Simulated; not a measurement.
## Single-point calculation of Si

Si (slab, 8 atoms in the cell), computed with DFT LDA, scalar-relativistic, plane waves, PAW, PAW set soft_1, no spin polarisation.

The structure derives from a Materials Project entry. Figures and captions count atoms from 1; the log counts them from 0 in places.

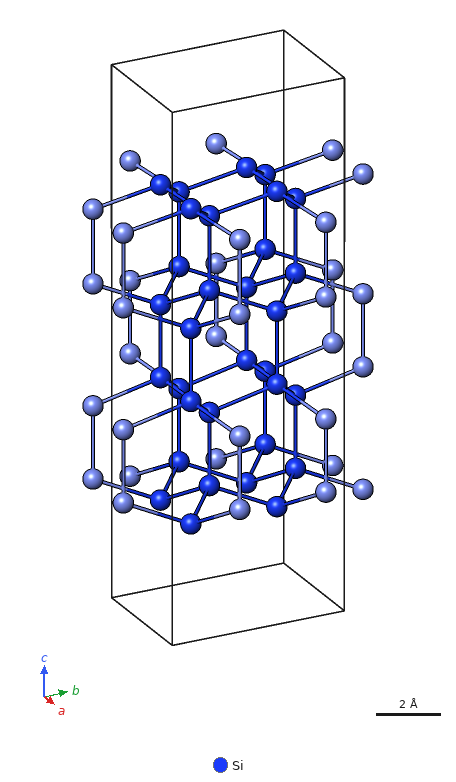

Figure 1. The structure (ball-and-stick view of the 2 × 2 repeat of the cell, with the vacuum cut short, seen slightly off an axis; neighbours outside the cell are drawn fainter). An atom can appear more than once, as a periodic image.

The input:
```yaml
crystal:
  lattice:
    - [3.801685131, 0.0, 0.0]
    - [-1.9008425655, 3.2923559006, 0.0]
    - [0.0, 0.0, 26.7354944998]
  atoms:
    - { symbol: Si, position: [0.6666666667, 0.3333333333, 0.1496138401] }
    - { symbol: Si, position: [0.3333333333, 0.6666666667, 0.1792683806] }
    - { symbol: Si, position: [0.3333333333, 0.6666666667, 0.2672232955] }
    - { symbol: Si, position: [0.6666666667, 0.3333333333, 0.296877836] }
    - { symbol: Si, position: [0.6666666667, 0.3333333333, 0.3846885246] }
    - { symbol: Si, position: [0.3333333333, 0.6666666667, 0.4138860585] }
    - { symbol: Si, position: [0.3333333333, 0.6666666667, 0.5036693682] }
    - { symbol: Si, position: [0.6666666667, 0.3333333333, 0.5287164036] }
basis:
  ecutwfc: 420
kpoints:
  mp_grid: { grid: [9, 9, 1] }
hamiltonian:
  xc: lda
  pseudopotentials: { kind: paw, paw: { folder: soft_1 } }
scf:
  occupations: { method: gaussian, width: 0.05 }
output:
  forces: true
  eigenvalues: true
efield:
  axis: 3
  dipole_correction: true
  ramp_width: 0.04
```

Run on 1 thread of Intel Xeon @ 2.50GHz (Skylake/Cascade Lake), 32 GiB of memory available, shared host.

Run as:
```bash
dft run input.yaml --threads 1 --pin off --max-ram 3072MiB --backend cpu --events-out ev --progress --plain --runs-dir out
```

Log:
```
Warning: [file] the record states the generating functional pbe (its physics header spells it `PBE`), which answers neither for hamiltonian.xc's functional nor for the lda family's — results may be inconsistent (PPs are generated against a specific XC)
Engine: dft, x86_64-unknown-linux-gnu
Pseudopotentials: kind: paw
Pseudopotential: Si, paw, valence charge 4, recommended cutoff 420 eV (normal), [file]
Functional definition: SPW92
  exchange = slater_x
  correlation = pw_c
Crystal: 8 atoms, lattice volume = 334.635 Å³
Basis set: ecut = 420 eV, 6545 PW (Γ)
Bands: 24, of which v1, the nominal top of the filled ones, is band 16 counted from 1 (15 counted from 0)
Symmetry: 6 space group operations
Space group: P3m1 (ITA 156), of the structure as read, at distance tolerance 6.9e-5 Å
k-points: 12 of 81 (time reversal used)
Non-local potential: Si, projectors of the file, l = 0: 2, l = 1: 2, l = 2: 1
PAW form: soft (Blöchl's): semilocal exchange-correlation on the pseudo side does not see the compensation charge
PAW frozen core: Si, regenerated for the run's functional, and the local potential with it (the file was generated under x = pbe(κ = 0.804, μ = 0.2195149727645171), c = pbe(β = 0.06672455060314922))
PAW one-centre angular grid: Si, 110 points (default); XC on 64 Gauss nodes
Initial density: superposition of atomic densities (neutral atoms: chi_scale 0, normalization atom)
Initial wavefunctions: pseudopotential atomic-orbital guess
Functional: x = slater, c = lda
SCF iter   1: F=—  HF=-4867.554338 eV  |F-HF|=—  |Δ(HF+E_count)|=         —  Δρ=3.14e-2  dr2=5.14e0  ethr=3.10e-3  p=-0.000 e·Å  D=-1.92e-8 V/Å  ΔV_dip=0.00 eV  dr2_dipole=5.45e-1  V_vac-E_F(+/−)=6.54/6.54 eV  ⟨swp⟩=10.7  Hψ=2274  notcnv=0  defer=2
efield: sawtooth ramp at fractional position 0.8192 (placed from the atoms, in the widest stretch of the axis that holds none; the zero of the levels goes with the place), width 0.0400; the density the first Hamiltonian is built on has a dipole p = -0.000 e·Å; the dipole correction subtracts the counter field D = -1.92e-8 V/Å, which shifts the + side's vacuum level by +0.00 eV against the − side's; the planar-averaged density in the ramp window peaks in size at 1.0e-7 e/Å³
preconditioner: auto → LDOS  [insulator: Δε(μ)=0.106 eV  Ē_g=7.714 eV  σ=0.050 eV  W_gap=0.86  n_scr=14 (ndim 8)  ℏωp=11.5 eV  f_vac=0.453  D(μ)=1.75/eV (n_scr^D=8)  ε∞_Penn≈3.2  β→1.0]
SCF iter   2: F=—  HF=-4866.515760 eV  |F-HF|=—  |Δ(HF+E_count)|=    1.04e0  Δρ=1.14e-2  dr2=9.21e0  ethr=3.10e-3  p=0.065 e·Å  D=3.52e-2 V/Å  ΔV_dip=-0.94 eV  dr2_dipole=7.03e0  V_vac-E_F(+/−)=4.53/5.47 eV  ⟨swp⟩=3.2  Hψ=727  notcnv=0  defer=22  recentre
SCF iter   3: F=—  HF=-4866.339449 eV  |F-HF|=—  |Δ(HF+E_count)|=   1.76e-1  Δρ=3.32e-3  dr2=5.33e-1  ethr=3.10e-3  p=0.009 e·Å  D=4.72e-3 V/Å  ΔV_dip=-0.13 eV  dr2_dipole=2.24e-1  V_vac-E_F(+/−)=5.39/5.51 eV  ⟨swp⟩=3.3  Hψ=545  notcnv=0  defer=24
SCF iter   4: F=—  HF=-4866.311321 eV  |F-HF|=—  |Δ(HF+E_count)|=   2.81e-2  Δρ=1.00e-3  dr2=2.14e-2  ethr=1.67e-3  p=0.014 e·Å  D=7.52e-3 V/Å  ΔV_dip=-0.20 eV  dr2_dipole=1.32e-2  V_vac-E_F(+/−)=4.96/5.16 eV  ⟨swp⟩=1.7  Hψ=310  notcnv=0  defer=22
SCF iter   5: F=—  HF=-4866.308786 eV  |F-HF|=—  |Δ(HF+E_count)|=   2.53e-3  Δρ=3.52e-4  dr2=4.74e-3  ethr=6.70e-5  p=0.011 e·Å  D=6.18e-3 V/Å  ΔV_dip=-0.17 eV  dr2_dipole=3.14e-3  V_vac-E_F(+/−)=4.91/5.07 eV  ⟨swp⟩=2.6  Hψ=512  notcnv=0  defer=24
SCF iter   6: F=—  HF=-4866.308608 eV  |F-HF|=—  |Δ(HF+E_count)|=   1.78e-4  Δρ=1.12e-4  dr2=2.84e-4  ethr=1.48e-5  p=0.010 e·Å  D=5.25e-3 V/Å  ΔV_dip=-0.14 eV  dr2_dipole=1.51e-4  V_vac-E_F(+/−)=4.88/5.02 eV  ⟨swp⟩=1.2  Hψ=266  notcnv=0  defer=24
SCF iter   7: F=—  HF=-4866.308616 eV  |F-HF|=—  |Δ(HF+E_count)|=   8.50e-6  Δρ=5.16e-5  dr2=6.17e-5  ethr=8.87e-7  p=0.009 e·Å  D=5.06e-3 V/Å  ΔV_dip=-0.14 eV  dr2_dipole=2.81e-5  V_vac-E_F(+/−)=4.87/5.00 eV  ⟨swp⟩=2.6  Hψ=431  notcnv=0  defer=24
SCF iter   8: F=—  HF=-4866.308623 eV  |F-HF|=—  |Δ(HF+E_count)|=   7.10e-6  Δρ=1.88e-5  dr2=3.39e-6  ethr=1.93e-7  p=0.009 e·Å  D=4.98e-3 V/Å  ΔV_dip=-0.13 eV  dr2_dipole=8.53e-7  V_vac-E_F(+/−)=4.87/5.00 eV  ⟨swp⟩=1.7  Hψ=356  notcnv=0  defer=24
SCF iter   9: F=—  HF=-4866.308623 eV  |F-HF|=—  |Δ(HF+E_count)|=   1.64e-7  Δρ=5.08e-6  dr2=6.42e-7  ethr=1.06e-8  p=0.009 e·Å  D=4.93e-3 V/Å  ΔV_dip=-0.13 eV  dr2_dipole=3.33e-7  V_vac-E_F(+/−)=4.86/5.00 eV  ⟨swp⟩=2.5  Hψ=427  notcnv=0  defer=24
SCF iter  10: F=-4866.308623 eV  HF=-4866.308623 eV  |F-HF|=6.23e-8  |Δ(HF+E_count)|=   2.02e-9  Δρ=1.77e-6  dr2=5.41e-8  ethr=3.13e-10  p=0.009 e·Å  D=4.91e-3 V/Å  ΔV_dip=-0.13 eV  dr2_dipole=1.96e-8  V_vac-E_F(+/−)=4.86/5.00 eV  ⟨swp⟩=15.1  Hψ=2111  notcnv=0
SCF 1 converged in 10 iterations: F = -4866.308623 eV  dr2 = 5.41e-8
  greatest PAW one-centre occupation: 0.662 electrons in one spin orbital (limit 2), on the Si atom at site 0 (counted from 0), in its partial waves of l = 0
```

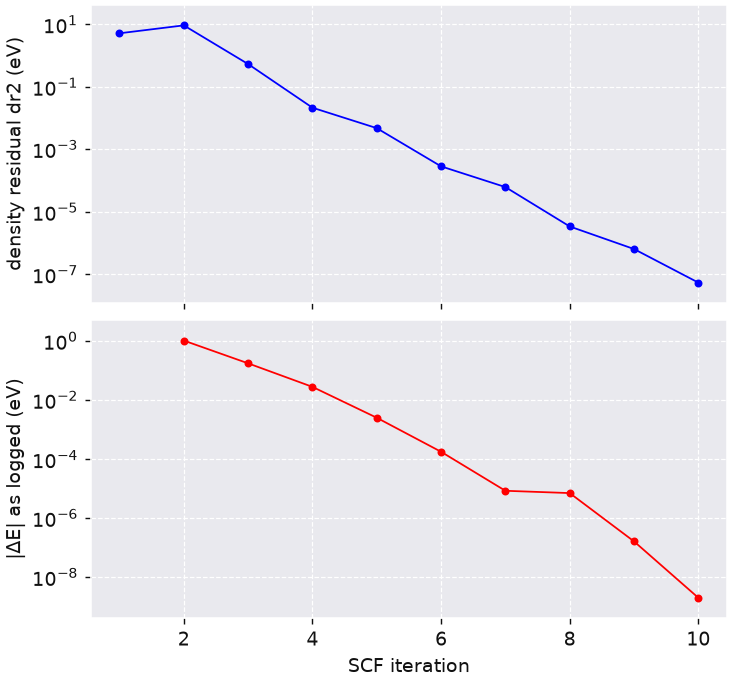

Figure 2. Convergence of the self-consistent field: density residual dr2 and size of the energy change against the SCF iteration. The residual falls almost steadily, with no more than small rises.

```
SCF converged after 10 iterations
Free energy (F): -4866.308623 eV
Harris-Foulkes:  -4866.308623 eV  (|F-HF|=6.23e-8)
Internal energy: -4866.304846 eV  (E = F + TS)
E sigma→0 (E₀):  -4866.306735 eV
Entropy (-TS):   -0.003777 eV (-0.472 meV/atom)
Fermi energy:    0.289384 eV
Dipole field:    D = 0.005056 V/Å  (p = 0.009349 e·Å, saw-weighted, corrected)
Work function:   Φ+ = 4.8629 eV   Φ− = 4.9981 eV
Levels:          The Fermi level and band energies are counted from a zero that moves with the ramp; work functions are not
--- Per-component energies (eV) ---
  E_band       = -147.799179
  E_kinetic    = 323.947846
  E_local      = -9727.067642  (includes V_loc(G=0)·N_el)
  E_nonlocal   = 191.764803
  E_hartree    = 4730.757995
  E_xc         = -446.513831
  E_vxc        = -382.216875  (∫ρ·V_xc dr)
  E_paw        = -3879.218052  (= ΣΔE_a)
  E_vpaw       = -15.741200  (= ΣTr[D̂ρ^β])
  E_aug_tail   = 0.000297  (compensation charges beyond the density's cutoff)
  E_efield     = 0.000024  (sawtooth field / dipole correction)
  E_vefield    = -0.005696  (∫n·V_field dr)
  E_ewald      = 3939.349067
  E_core_change = 0.674646  (= ΣΔE_core)
  E_smearing   = -0.003777  (= −TS)
  E_closure    = 0.000000  (closes the sum)
  Σ components = -4866.308623   (vs F -4866.308623, Δ=0.00e0)
--- Forces (eV/Å), atoms counted from 1 ---
  atom   1  Si     0.00000000     0.00000000     0.53359011
  atom   2  Si    -0.00000000    -0.00000000    -0.69881656
  atom   3  Si     0.00000000    -0.00000000     0.23280603
  atom   4  Si     0.00000000     0.00000000    -0.06497035
  atom   5  Si     0.00000000     0.00000000     0.02313190
  atom   6  Si     0.00000000    -0.00000000     0.02052442
  atom   7  Si     0.00000000    -0.00000000    -0.02837277
  atom   8  Si     0.00000000     0.00000000    -0.01793360
  max |Σ_I F_I| component: 4.08e-5 eV/Å
--- Band table (eV; the first three rows and the last of 12) ---
  k-point 0: bands = ["-11.6530", "-11.1244", "-10.3910", "-9.6937", "-6.0426", "-4.4021", "-2.4132", "-0.9050", "-0.9050", "-0.5271", "-0.5271", "-0.0263", "-0.0263", "-0.0090", "0.4279", "0.4279", "0.9903", "1.7180", "2.2456", "2.7636", "2.7636", "3.2127", "3.3495", "3.3495"]
  k-point 1: bands = ["-11.5067", "-10.9784", "-10.2445", "-9.5450", "-5.9662", "-4.3490", "-2.4450", "-1.9792", "-1.5563", "-1.1917", "-0.9726", "-0.8049", "-0.6482", "-0.2945", "0.1639", "0.2157", "0.9428", "2.1523", "2.6242", "3.1335", "3.2302", "3.4457", "3.5510", "3.8605"]
  k-point 2: bands = ["-11.0749", "-10.5478", "-9.8128", "-9.1051", "-5.8738", "-4.4975", "-3.5063", "-3.2629", "-2.7793", "-2.4234", "-1.7313", "-1.5806", "-1.3333", "-0.8108", "-0.3459", "0.3985", "0.4711", "1.8004", "2.0571", "2.7932", "3.4470", "3.7814", "4.0547", "4.2805"]
  k-point 11: bands = ["-8.4908", "-8.4885", "-8.2915", "-7.3273", "-6.9696", "-6.7217", "-6.3308", "-6.2255", "-4.6499", "-4.1920", "-3.5883", "-3.0447", "-2.6070", "-2.4955", "-1.7725", "0.0234", "0.5190", "1.8427", "2.7785", "3.2833", "3.8842", "4.4675", "5.0024", "5.9810"]
```

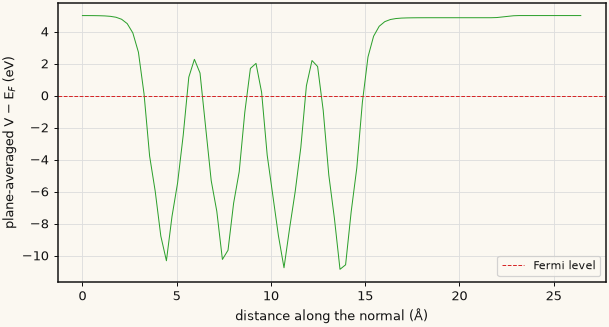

Figure 3. Plane average of the electrostatic potential energy of an electron across the cell, from the Fermi level. The vacuum level lies 4.86 eV above the Fermi level on the upper side and 5.00 eV on the lower.

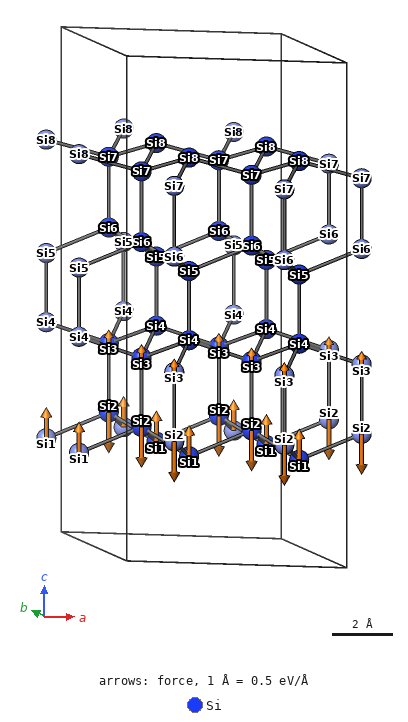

Figure 4. Forces on the atoms as orange arrows (ball-and-stick view of the 2 × 2 repeat of the cell, with the vacuum cut short, seen slightly off an axis; neighbours outside the cell are drawn fainter; atoms are numbered from 1 in the order of the input); the smallest are left out. The largest act on Si2 (0.70 eV/Å); Si1 (0.53 eV/Å); Si3 (0.23 eV/Å). The geometry is not a stationary point of this energy.

Results in brief:

| quantity | value |
| --- | --- |
| outcome | converged |
| electrons treated | 32 |
| free energy | −4866.3086 eV |
| work function, top face | 4.86 eV |
| work function, bottom face | 5.00 eV |
| Fermi energy | 0.289 eV |
| gap on the k-point mesh | none (metallic) |
| work function (upper face) | 4.86 eV |
| largest force (length of the vector) | 0.699 eV/Å |
| wall time | 12 s |
| peak memory | 0.42 GiB |

Notes:

The program warns: the PAW datasets were made with another functional.
